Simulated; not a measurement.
# Zn on the Ca site in CaZnC₂O₆: how the atoms around it move

Zn on the Ca site in CaZnC₂O₆, a crystal with space group R3̄: charge state −1, in a supercell of 80 atoms whose total spin moment was set to 1 μB. The atoms were relaxed with PBEsol.

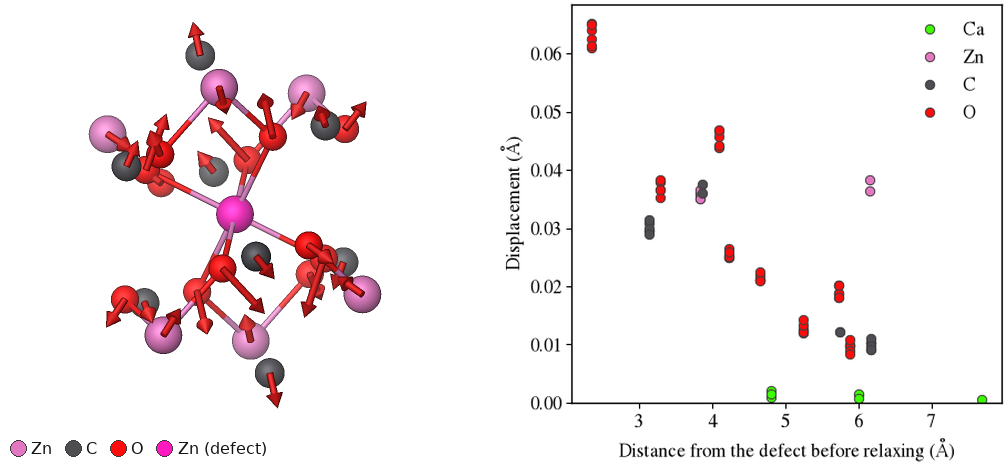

Left: the surroundings of the defect before relaxing, with arrows 23 times as long as the displacements. Right: how far each other atom moves.

The nearest neighbours of the Zn atom are six O. Their distance from it stays at 2.36 Å. Most of their motion is sideways. The largest displacement of another atom is 0.07 Å; beyond 4.8 Å, half the shortest distance between a defect and its periodic image, no atom moves by more than 0.04 Å.

Run time: 3.6 min on 4 threads of Arm Neoverse V2, shared host (relaxation of atoms, PBEsol, spin-polarised, Ca7Zn9C16O48, 80 atoms, charge -1, k-mesh 1×1×1, cutoff 420 eV).
